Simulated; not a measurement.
# BAs: phonon dispersion

BAs, cubic, space group F4̄3m (No. 216), a = 4.732 Å. The plot shows phonons computed with LDA by density-functional perturbation theory on 4 × 4 × 4 wavevectors (a plane-wave cutoff of 420 eV and 12 × 12 × 12 k-points), at the computed lattice constants.

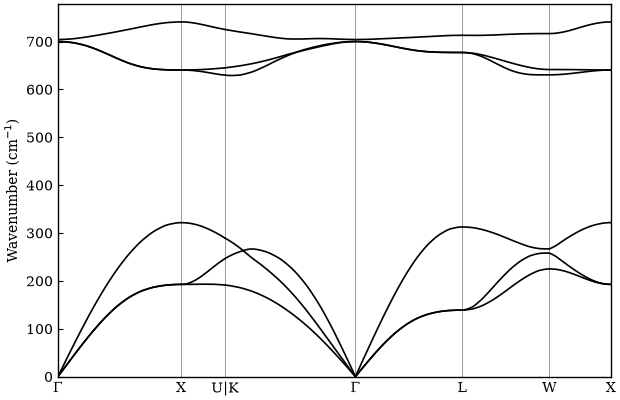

Six branches are drawn, three for each of the two atoms of the primitive cell. The highest frequency on these lines is 741 cm⁻¹, at X. A gap from 322 to 630 cm⁻¹ parts the acoustic from the optical branches on these lines. Along Γ–X, for example, the two lowest branches coincide: they are the transverse acoustic pair, which reaches 193 cm⁻¹ at X. The slopes of the acoustic branches next to Γ give speeds of sound towards X of 4.9 km/s for the two transverse waves and 7.4 km/s for the longitudinal one.

Measured cost: 1.7 min on 4 threads of Arm Neoverse V2, shared host (DFPT phonons, LDA, BAs, 2 atoms, k-mesh 12×12×12, cutoff 420 eV, q-mesh 4×4×4).
